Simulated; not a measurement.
# Run report: SiC, single-point calculation

SiC (P2₁, 8 atoms in the cell), computed with DFT PBEsol, scalar-relativistic, plane waves, PAW, PAW set soft_1, no spin polarisation.

The structure derives from a Materials Project entry. Figures and captions count atoms from 1; the log counts them from 0 in places.

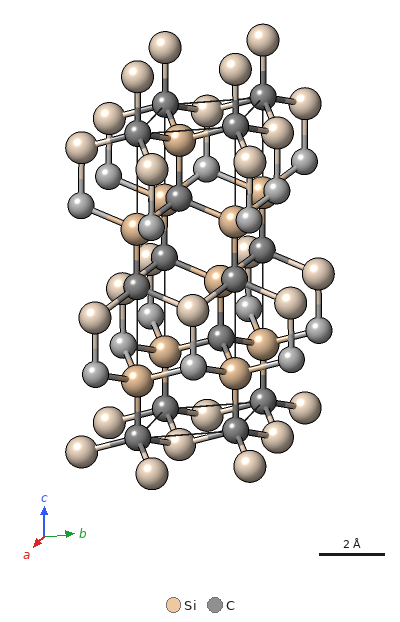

**Figure 1.** The input geometry (ball-and-stick view of the cell of the calculation, seen slightly off an axis; neighbours outside the cell are drawn fainter). An atom can appear more than once, as a periodic image. Near neighbours in the periodic cell (some may lie outside the picture): Si has 4 C at 1.84 to 1.90 Å; C has 4 Si at 1.84 to 1.90 Å.

## Input
```yaml
crystal:
  lattice:
    - [3.1139265373, 0.0, 0.0]
    - [-1.5569632686, 2.6967394868, 0.0]
    - [0.0, 0.0, 9.8410426768]
  atoms:
    - { symbol: Si, position: [0.6483434791, 0.3333333333, 0.9378278417] }
    - { symbol: Si, position: [0.3516565209, 0.6666666667, 0.4378278417] }
    - { symbol: Si, position: [0.0080104522, 0.0, 0.6878973493] }
    - { symbol: Si, position: [-0.0080104522, 0.0, 0.1878973493] }
    - { symbol: C, position: [0.6722537478, 0.3333333333, 0.7498191684] }
    - { symbol: C, position: [0.3277462522, 0.6666666667, 0.2498191684] }
    - { symbol: C, position: [0.0181542147, 0.0, 0.5004546406] }
    - { symbol: C, position: [-0.0181542147, 0.0, 0.0004546406] }
basis:
  ecutwfc: 520.0
kpoints:
  mp_grid: { grid: [12, 12, 4] }
hamiltonian:
  xc: pbesol
  pseudopotentials: { kind: paw, paw: { folder: soft_1 } }
scf:
  occupations: { method: gaussian, width: 0.05 }
output:
  forces: true
  stress: true
  eigenvalues: true
  write_density: true
  write_potential: true
  elf: true
  volumetric_format: npy
```

Launch command:
```bash
dft run input.yaml --threads 2 --pin off --max-ram 4096MiB --backend cpu --events-out ev --progress --plain --runs-dir out
```

## The program's output
```
Warning: [file] the record states the generating functional pbe (its physics header spells it `PBE`), which answers neither for hamiltonian.xc's functional nor for the pbesol family's — results may be inconsistent (PPs are generated against a specific XC)
Warning: [file] the record states the generating functional pbe (its physics header spells it `PBE`), which answers neither for hamiltonian.xc's functional nor for the pbesol family's — results may be inconsistent (PPs are generated against a specific XC)
Engine: dft, x86_64-unknown-linux-gnu
Pseudopotentials: kind: paw
Pseudopotential: Si, paw, valence charge 4, recommended cutoff 420 eV (normal), [file]
Pseudopotential: C, paw, valence charge 4, recommended cutoff 420 eV (normal), [file]
Functional definition: PBEsol
  exchange = pbesol_x
  correlation = pbesol_c
Crystal: 8 atoms, lattice volume = 82.640 Å³
Basis set: ecut = 520 eV, 2227 PW (Γ), exchange–correlation on 48×48×150 points (8 copies of the dense FFT grid, shifted against one another)
Bands: 24, of which v1, the nominal top of the filled ones, is band 16 counted from 1 (15 counted from 0)
Symmetry: 2 space group operations
Space group: P21 (ITA 4), of the structure as read, at distance tolerance 4.4e-5 Å
k-points: 222 of 576 (time reversal used)
Non-local potential: Si, projectors of the file, l = 0: 2, l = 1: 2, l = 2: 1
Non-local potential: C, projectors of the file, l = 0: 2, l = 1: 2, l = 2: 1
PAW form: soft (Blöchl's): semilocal exchange-correlation on the pseudo side does not see the compensation charge
PAW frozen core: Si, regenerated for the run's functional, and the local potential with it (the file was generated under x = pbe(κ = 0.804, μ = 0.2195149727645171), c = pbe(β = 0.06672455060314922))
PAW frozen core: C, regenerated for the run's functional, and the local potential with it (the file was generated under x = pbe(κ = 0.804, μ = 0.2195149727645171), c = pbe(β = 0.06672455060314922))
PAW one-centre angular grid: Si, 110 points (default); XC on 64 Gauss nodes
PAW one-centre angular grid: C, 110 points (default); XC on 64 Gauss nodes
Initial density: superposition of atomic densities (chi_scale 0.1, normalization cell, long waves kept (reshape's long-wave potential 0.00 eV rms))
Initial wavefunctions: pseudopotential atomic-orbital guess
Functional: x = pbesol(κ = 0.804, μ = 0.12345679012345678), c = pbesol(β = 0.046)
SCF iter   1: F=—  HF=-3480.494105 eV  |F-HF|=—  |Δ(HF+E_count)|=         —  Δρ=1.34e-1  dr2=1.81e1  ethr=3.10e-3  ⟨swp⟩=6.5  Hψ=30831  notcnv=0  defer=14
preconditioner: auto → none  [insulator: Δε(μ)=3.892 eV  Ē_g=12.724 eV  σ=0.050 eV  W_gap=1.00  n_scr=6 (ndim 8)  ℏωp=23.1 eV  f_vac=0.000  D(μ)=0.00/eV (n_scr^D=0)  ε∞_Penn≈4.3]
SCF iter   2: F=—  HF=-3474.863880 eV  |F-HF|=—  |Δ(HF+E_count)|=    5.63e0  Δρ=3.35e-2  dr2=6.38e-1  ethr=3.10e-3  ⟨swp⟩=4.1  Hψ=13923  notcnv=0  defer=657
SCF iter   3: F=—  HF=-3474.725218 eV  |F-HF|=—  |Δ(HF+E_count)|=   1.39e-1  Δρ=1.19e-2  dr2=6.05e-2  ethr=1.99e-3  ⟨swp⟩=2.7  Hψ=8706  notcnv=0  defer=657
SCF iter   4: F=—  HF=-3474.717357 eV  |F-HF|=—  |Δ(HF+E_count)|=   7.86e-3  Δρ=6.90e-4  dr2=4.39e-4  ethr=1.89e-4  ⟨swp⟩=2.4  Hψ=6973  notcnv=0  defer=657
SCF iter   5: F=—  HF=-3474.717418 eV  |F-HF|=—  |Δ(HF+E_count)|=   6.18e-5  Δρ=2.30e-4  dr2=4.07e-5  ethr=1.37e-6  ⟨swp⟩=2.1  Hψ=8246  notcnv=0  defer=657
SCF iter   6: F=—  HF=-3474.717422 eV  |F-HF|=—  |Δ(HF+E_count)|=   3.91e-6  Δρ=7.22e-5  dr2=1.05e-5  ethr=1.27e-7  ⟨swp⟩=2.1  Hψ=7779  notcnv=0  defer=657
SCF iter   7: F=—  HF=-3474.717420 eV  |F-HF|=—  |Δ(HF+E_count)|=   2.59e-6  Δρ=1.68e-5  dr2=1.71e-7  ethr=3.27e-8  ⟨swp⟩=2.0  Hψ=7117  notcnv=0  defer=657
SCF iter   8: F=-3474.717420 eV  HF=-3474.717420 eV  |F-HF|=4.34e-9  |Δ(HF+E_count)|=   3.01e-9  Δρ=4.29e-6  dr2=6.25e-9  ethr=3.13e-10  ⟨swp⟩=18.0  Hψ=46440  notcnv=0
SCF 1 converged in 8 iterations: F = -3474.717420 eV  dr2 = 6.25e-9
  greatest PAW one-centre occupation: 0.645 electrons in one spin orbital (limit 2), on the C atom at site 7 (counted from 0), in its partial waves of l = 0
```

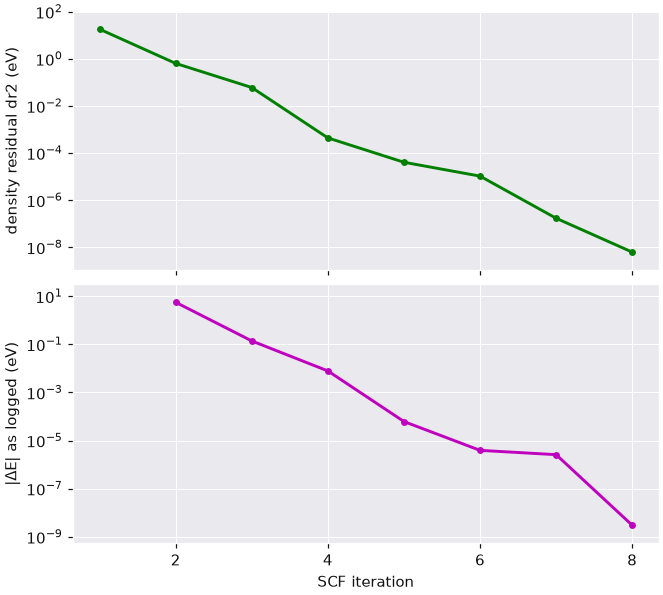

**Figure 2.** Convergence of the self-consistent field: density residual dr2 and size of the energy change against the SCF iteration. The residual falls at every step.

```
SCF converged after 8 iterations
Free energy (F): -3474.717420 eV
Harris-Foulkes:  -3474.717420 eV  (|F-HF|=4.34e-9)
Internal energy: -3474.717420 eV  (E = F + TS)
E sigma→0 (E₀):  -3474.717420 eV
Fermi energy:    10.580703 eV
--- Per-component energies (eV) ---
  E_band       = 112.823196
  E_kinetic    = 531.993841
  E_local      = -381.539218  (includes V_loc(G=0)·N_el)
  E_nonlocal   = 181.633778
  E_hartree    = 126.394779
  E_xc         = -419.297804
  E_vxc        = -434.134163  (∫ρ·V_xc dr)
  E_paw        = -2375.616687  (= ΣΔE_a)
  E_vpaw       = -37.920069  (= ΣTr[D̂ρ^β])
  E_aug_tail   = 0.000049  (compensation charges beyond the density's cutoff)
  E_ewald      = -1138.496803
  E_core_change = 0.210645  (= ΣΔE_core)
  E_smearing   = -0.000000  (= −TS)
  E_closure    = -0.000000  (closes the sum)
  Σ components = -3474.717420   (vs F -3474.717420, Δ=0.00e0)
--- Forces (eV/Å), atoms counted from 1 ---
  atom   1  Si     0.19973011     0.00416463     0.38057093
  atom   2  Si    -0.19973011    -0.00416463     0.38057093
  atom   3  Si    -0.09247755    -0.00346973     0.44564903
  atom   4  Si     0.09247755     0.00346973     0.44564903
  atom   5  C     -0.02326811     0.00653577    -0.42482193
  atom   6  C      0.02326811    -0.00653577    -0.42482193
  atom   7  C     -0.08789043     0.00154982    -0.40138446
  atom   8  C      0.08789043    -0.00154982    -0.40138446
  max |Σ_I F_I| component: 2.71e-5 eV/Å
--- Stress (GPa, compression-positive) ---
       -6.338287       0.138631       0.000000
        0.138632      -6.239322       0.000000
        0.000000       0.000000      13.687893
  P = ⅓ Tr σ = 0.3701 GPa (3.701 kbar)
--- Band table (eV; the first three rows and the last of 222) ---
  k-point 0: bands = ["-6.0120", "-4.7662", "-4.7141", "-2.1164", "0.8852", "5.3585", "5.4101", "8.0848", "8.1216", "8.6002", "8.6320", "8.7184", "8.8463", "9.4223", "9.4867", "9.5859", "14.0141", "14.6523", "15.3662", "15.6937", "16.0312", "16.1185", "16.1870", "16.2453"]
  k-point 1: bands = ["-5.9310", "-5.2898", "-4.0565", "-2.5086", "1.4024", "3.9152", "6.8471", "8.1263", "8.1623", "8.4323", "8.4549", "8.9330", "9.0065", "9.2078", "9.3578", "9.4221", "14.0733", "14.4889", "15.5525", "15.7847", "16.0912", "16.1491", "16.2381", "16.2963"]
  k-point 2: bands = ["-5.6889", "-5.6889", "-3.2764", "-3.2764", "2.5395", "2.5395", "8.1631", "8.1631", "8.2537", "8.2537", "8.2872", "8.2872", "9.1837", "9.1837", "9.2494", "9.2494", "14.2434", "14.2434", "15.7924", "15.7924", "16.1712", "16.1712", "16.3240", "16.3240"]
  k-point 221: bands = ["-2.4762", "-2.4762", "-1.3986", "-1.3986", "1.4475", "1.4475", "2.1646", "2.1646", "5.7719", "5.7719", "6.2896", "6.2896", "7.0485", "7.0485", "7.9273", "7.9273", "11.9282", "11.9282", "13.6951", "13.6951", "15.6348", "15.6348", "17.0932", "17.0932"]
```

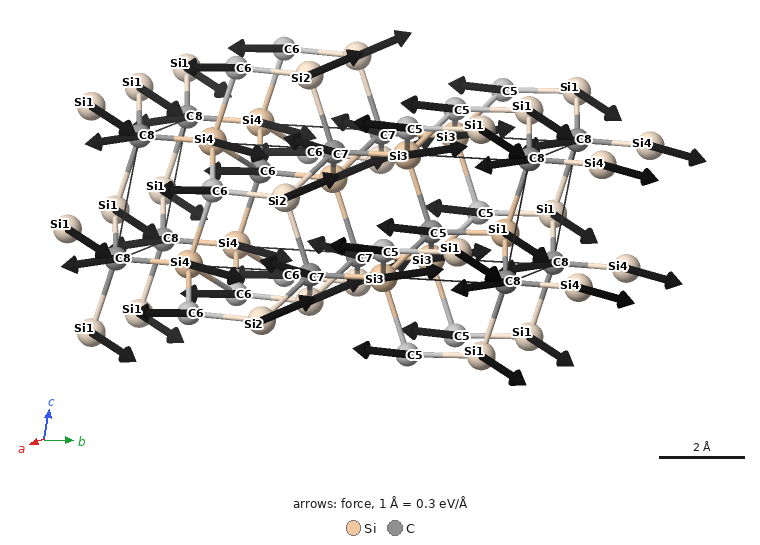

**Figure 3.** Forces on the atoms as black arrows (ball-and-stick view of the cell of the calculation, set on other vectors, seen slightly off an axis; neighbours outside the cell are drawn fainter; atoms are numbered from 1 in the order of the input). The largest act on Si3, Si4 (0.46 eV/Å); Si1, Si2 (0.43 eV/Å); C5, C6 (0.43 eV/Å); C7, C8 (0.41 eV/Å). The geometry is not a stationary point of this energy.

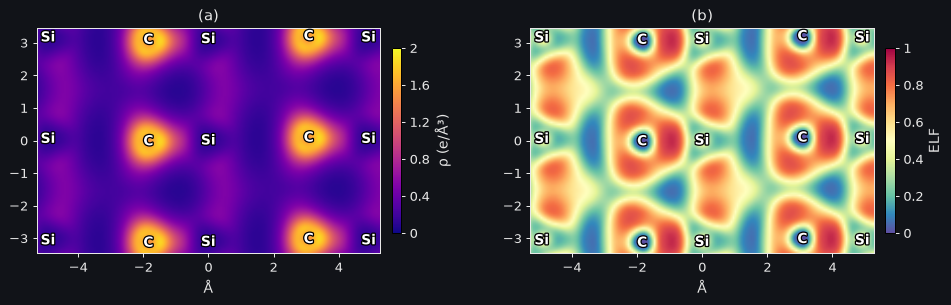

**Figure 4.** (a) valence charge density (pseudo); (b) ELF on the (100) plane of the conventional cell. Atoms in the plane: Si and C. Si–C (1.84 Å): the density is about 0.94 e/Å³ at the midpoint; the ELF peaks at about 0.95 between the atoms, which marks a shared electron pair. Away from the nuclei the density in this plane falls to 0.1 e/Å³ at its lowest. In a PAW calculation such maps are meaningful between the atoms, not at the nuclei.

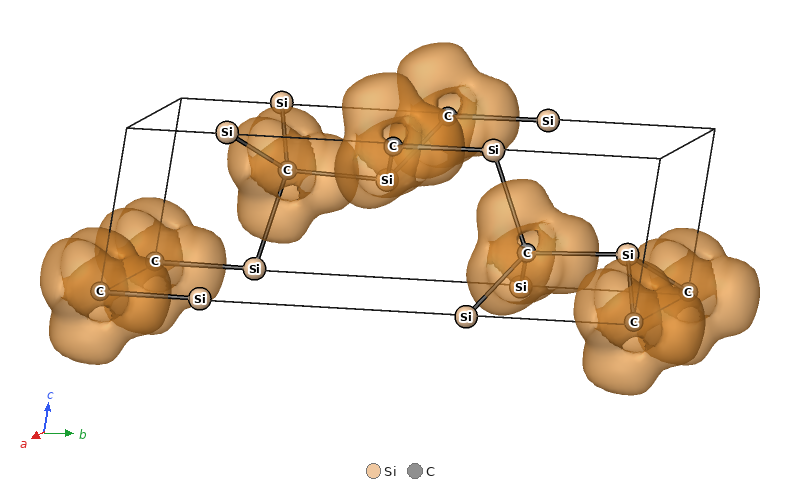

**Figure 5.** Isosurface of the ELF at 0.7 (orange), seen slightly off an axis. Core shells and regions of very low density are left out. Sticks mark near contacts. The outline is the cell set on symmetry axes. Along the contacts the grid gives the following. Si–C (1.89 Å): the ELF peaks at about 0.95 between the atoms, which marks a shared electron pair.

## Results in brief

- outcome: converged
- space group (tolerance 0.01 Å): P2₁ (4)
- electrons treated: 32
- free energy: −3474.7174 eV
- Fermi energy: 10.581 eV
- gap on the k-point mesh: 1.99 eV
- pressure: 0.37 GPa
- largest force (length of the vector): 0.455 eV/Å
- hardware: 2 threads of Intel Xeon (Sapphire Rapids), 32 GiB of memory available, shared host
- wall time: 23 s (CPU time 45 s)
- peak memory: 0.76 GiB

## Notes

Warnings of the run: the PAW datasets were made with another functional.
